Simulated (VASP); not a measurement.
# ZrO2: structure and properties in VASP, part 4 of 4

Wanted: the relaxed cell of ZrO2 and its properties. The start is a cell from a database of measured crystal structures.

VASP 6.6.1; optB86b-vdW; plane waves and PAW (Zr_sv, O).

So far, gap on the k-mesh (eV): step 2 (relaxing cell and atoms (optB86b-vdW)) 3.43; step 3 (second relaxation) 3.43; step 6 (total and projected DOS (optB86b-vdW)) 3.34; step 7 (volume scan with optB86b-vdW) 3.61; step 8 (volume scan with optB86b-vdW (run 2)) 3.55.

## 12. Volume scan with optB86b-vdW (run 6)

The input, INCAR:

```
SYSTEM = ZrO2
PREC = Accurate
ENCUT = 520
EDIFF = 1E-06
NELM = 100
ISMEAR = 0
SIGMA = 0.05
LREAL = .FALSE.
ALGO = Normal
GGA = MK
AGGAC = 0
LUSE_VDW = .TRUE.
PARAM1 = 0.1234
PARAM2 = 1
LASPH = .TRUE.
NBANDS = 18
LORBIT = 11
LWAVE = .FALSE.
LCHARG = .FALSE.
KPAR = 2
ISIF = 2
```

The input, POSCAR:

```
ZrO2
1.0
    0.0000000000      2.5807949270      2.5807949270
    2.5807949270      0.0000000000      2.5807949270
    2.5807949270      2.5807949270      0.0000000000
Zr O
1 2
Direct
    0.0000000000      0.0000000000      0.0000000000
    0.2500000000      0.2500000000      0.2500000000
    0.7500000000      0.7500000000      0.7500000000
```

The input, KPOINTS:

```
Automatic mesh
0
Gamma
7 7 7
0 0 0
```

Potentials, in the order of the species: Zr_sv and O (PBE family, release 64).

Command:

```sh
> mpirun -np 2 vasp_std
```

Output:

```text
[... set-up lines as in an earlier step ...]
 entering main loop
       N       E                     dE             d eps       ncg     rms          rms(c)
DAV:   1     0.190476165234E+03    0.19048E+03   -0.14421E+04   720   0.136E+03
DAV:   2    -0.207543397547E+02   -0.21123E+03   -0.20542E+03   908   0.355E+02
DAV:   3    -0.294520481446E+02   -0.86977E+01   -0.86539E+01   998   0.695E+01
DAV:   4    -0.297085703998E+02   -0.25652E+00   -0.25637E+00   992   0.920E+00
[...]
DAV:  11    -0.232445329585E+02   -0.49039E-05   -0.13855E-03   732   0.348E-01    0.160E-01
DAV:  12    -0.232444531810E+02    0.79778E-04   -0.30658E-04   786   0.157E-01    0.882E-03
DAV:  13    -0.232444530567E+02    0.12426E-06   -0.49658E-06   850   0.208E-02
   1 F= -.23244453E+02 E0= -.23244453E+02  d E =-.126873E-24
```

Wall time 30 s (2 MPI ranks of Intel Xeon 6975P-C (Granite Rapids), shared host); peak memory 0.61 GiB; 58 s of CPU time.

OUTCAR, selected parts (step 12):

```text
  Total       -1.9273248     -1.9273248     -1.9273248      0.0000000      0.0000000     -0.0000000
  in kB      -89.8204058    -89.8204058    -89.8204058      0.0000000      0.0000000     -0.0000000
  external PRESSURE =     -89.8204058 kB  Pullay stress =       0.0000000 kB

 POSITION                                       TOTAL-FORCE (eV/Angst)
 -----------------------------------------------------------------------------------
      0.00000      0.00000      0.00000         0.000000      0.000000      0.000000
      1.29040      1.29040      1.29040         0.000000     -0.000000      0.000000
      3.87119      3.87119      3.87119        -0.000000      0.000000     -0.000000
 -----------------------------------------------------------------------------------
    total drift:                                0.000000      0.000000      0.000000

  FREE ENERGIE OF THE ION-ELECTRON SYSTEM (eV)
  ---------------------------------------------------
  free  energy   TOTEN  =       -23.2444530567 eV

  energy  without entropy=      -23.2444530567  energy(sigma->0) =      -23.24445306

[... 1 part as in an earlier step ...]

[... 2 further parts left out ...]
[key lines of the parts left out:]
E-fermi :   6.9080
```

The pressure falls from -4.76 to -8.98 GPa.

The run ends at a pressure of -8.98 GPa.

## 13. Volume scan with optB86b-vdW (run 7)

A prediction first. A parabola through the 6 pressures of evenly scaled cells so far, P = -0.08 -247.9 t +543 t² GPa with t = ln(V/V₁) and V₁ the volume at scale 1, gives -12.68 GPa at t = +0.0583.

INCAR is that of step 12.

The input, POSCAR:

```
ZrO2
1.0
    0.0000000000      2.5972335544      2.5972335544
    2.5972335544      0.0000000000      2.5972335544
    2.5972335544      2.5972335544      0.0000000000
Zr O
1 2
Direct
    0.0000000000      0.0000000000      0.0000000000
    0.2500000000      0.2500000000      0.2500000000
    0.7500000000      0.7500000000      0.7500000000
```

KPOINTS is that of step 12.

Command:

```sh
> mpirun -np 2 vasp_std
```

Output:

```text
[... set-up lines as in an earlier step ...]
 entering main loop
       N       E                     dE             d eps       ncg     rms          rms(c)
DAV:   1     0.181984627438E+03    0.18198E+03   -0.14047E+04   720   0.135E+03
DAV:   2    -0.205640690034E+02   -0.20255E+03   -0.19549E+03   876   0.351E+02
DAV:   3    -0.294787475501E+02   -0.89147E+01   -0.88710E+01  1006   0.702E+01
DAV:   4    -0.297162136087E+02   -0.23747E+00   -0.23734E+00   974   0.928E+00
[...]
DAV:  12    -0.232003353239E+02    0.76416E-04   -0.32653E-04   796   0.160E-01    0.155E-02
DAV:  13    -0.232003338459E+02    0.14780E-05   -0.76166E-06   820   0.251E-02    0.225E-03
DAV:  14    -0.232003341399E+02   -0.29398E-06   -0.84925E-07   638   0.648E-03
   1 F= -.23200334E+02 E0= -.23200334E+02  d E =-.886822E-14
```

Wall time 30 s (2 MPI ranks); peak memory 0.62 GiB.

OUTCAR, selected parts (step 13):

```text
  Total       -2.8038226     -2.8038226     -2.8038226     -0.0000000      0.0000000      0.0000000
  in kB     -128.2029736   -128.2029736   -128.2029736     -0.0000000      0.0000000      0.0000000
  external PRESSURE =    -128.2029736 kB  Pullay stress =       0.0000000 kB

 POSITION                                       TOTAL-FORCE (eV/Angst)
 -----------------------------------------------------------------------------------
      0.00000      0.00000      0.00000         0.000000      0.000000      0.000000
      1.29862      1.29862      1.29862         0.000000      0.000000     -0.000000
      3.89585      3.89585      3.89585        -0.000000     -0.000000      0.000000
 -----------------------------------------------------------------------------------
    total drift:                                0.000000      0.000000      0.000000

  FREE ENERGIE OF THE ION-ELECTRON SYSTEM (eV)
  ---------------------------------------------------
  free  energy   TOTEN  =       -23.2003341399 eV

  energy  without entropy=      -23.2003341399  energy(sigma->0) =      -23.20033414

[... 1 part as in an earlier step ...]

[... 2 further parts left out ...]
[key lines of the parts left out:]
E-fermi :   6.6004
```

The pressure falls from -8.98 to -12.82 GPa. The parabola predicted -12.68 GPa, +0.14 GPa off.

## 14. The series together

Times are for 2 MPI ranks of Intel Xeon 6975P-C (Granite Rapids), shared host. The runs compared:

| no. | volume scale | energy above the lowest point (meV/atom) | pressure (GPa) | gap on the k-mesh (eV) | time | memory (GiB) |
| --- | --- | --- | --- | --- | --- | --- |
| 1 | 0.94 | 34.91 | 17.35 | 3.606 | 24 s | 0.62 |
| 2 | 0.96 | 15.15 | 10.92 | 3.548 | 31 s | 0.62 |
| 3 | 0.98 | 3.81 | 5.138 | 3.489 | 29 s | 0.62 |
| 4 | 1 | 0 | -0.06925 | 3.432 | 33 s | 0.62 |
| 5 | 1.02 | 3.03 | -4.759 | 3.375 | 29 s | 0.62 |
| 6 | 1.04 | 12.2 | -8.982 | 3.317 | 30 s | 0.61 |
| 7 | 1.06 | 26.91 | -12.82 | 3.261 | 30 s | 0.62 |

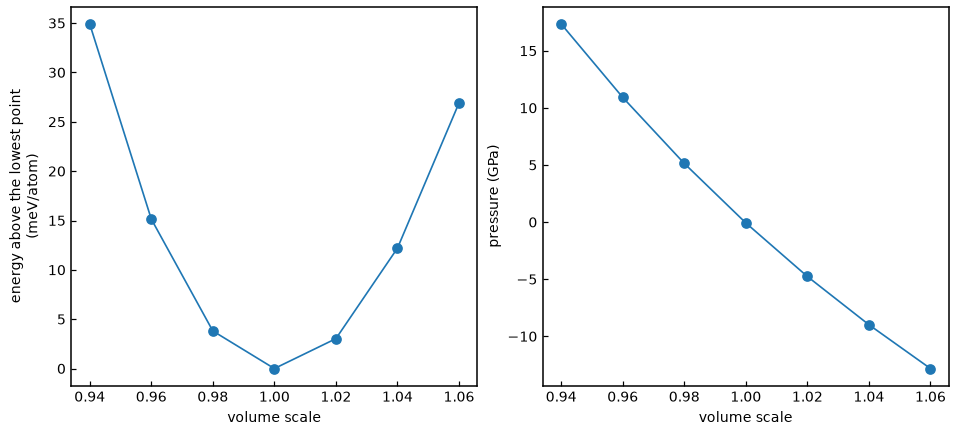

The series as plots.

## 15. Fit for optB86b-vdW

This step: Birch-Murnaghan fit, optB86b-vdW; plane waves and PAW (VASP 6.6.1).

This step runs nothing: it gathers the runs above.

This step gave:

```
pressure derivative of the bulk modulus : 4.201
r.m.s. error of the fit                 : 4.76e-6 eV/atom
minimum inside the sampled range        : yes
bulk modulus                            : 246.7 GPa
equilibrium volume of the fit           : 11.03 Å³/atom
```

The energy above the fitted minimum by volume:

| volume (Å³/atom) | energy above the fitted minimum (eV/atom) |
| --- | --- |
| 10.358 | 0.0349 |
| 10.578 | 0.0151 |
| 10.799 | 0.00381 |
| 11.019 | 8.7e-7 |
| 11.239 | 0.00303 |
| 11.460 | 0.0122 |
| 11.680 | 0.0269 |

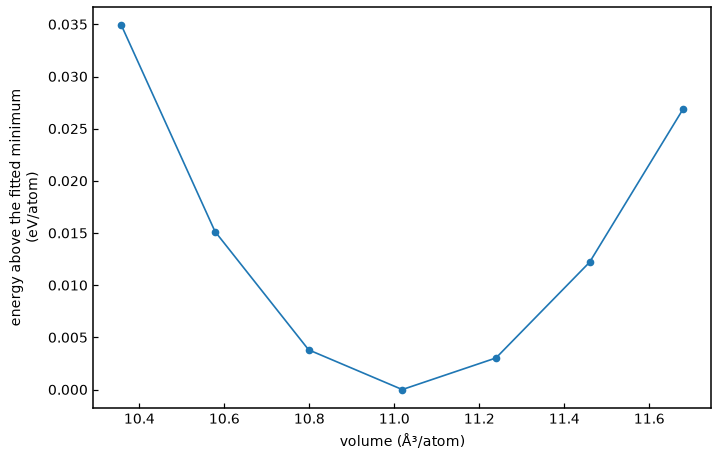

Energy above the fitted minimum, plotted against volume.

The fitted volume lies +0.08 % from the relaxed one.

## 16. What came out

| Property | Result |
| --- | --- |
| relaxed volume | 11.02 Å³/atom |
| relaxed conventional cell a, b, c | 5.095, 5.095, 5.095 Å |
| space group after relaxing, within 0.02 Å | Fm-3m (No. 225) |
| band gap | 3.34 eV, indirect (least direct gap of that run 3.77 eV) |
| gap among the points of the DOS mesh alone, an upper bound | 3.34 eV |
| bulk modulus from the fit | 247 GPa |
| volume from the fit | 11.0 Å³/atom |

**Reading.** With optB86b-vdW, ZrO2 relaxes to 11.02 Å³/atom in space group Fm-3m (held by the symmetry of the run), has an indirect gap of 3.34 eV and has a bulk modulus of 247 GPa. Against the listed cell the volume lies -2.8 %. Band structure (optB86b-vdW): On this path the gap is indirect, 3.34 eV, with the valence top at X and the conduction bottom at Γ. The least direct gap is 3.77 eV. Semilocal functionals usually underestimate gaps. Spin-orbit coupling is left out; it would split some degenerate bands. No search among competing phases was made, and a listed structure need not be the one stable at ambient conditions. All values are for a static lattice at zero temperature.

[Lines on the potential files, build, host, timing and source positions are cut from VASP's logs without a mark.]

[Logs are printed without paths, hosts, clocks, repeated set-up lines and the standing remarks that a program may print on its own settings, such as how far it seeks lower states.]

[Hosts, paths, dates, database ids (printed as entryN), source tags and the programs' standing remarks are cut or masked in the printed files.]

[A measured line is paired with the nearest computed mode of its activity, which favours agreement.]

[In band tables of VASP the shares of atoms and orbitals are scaled to a sum of 1 inside the atoms' spheres.]
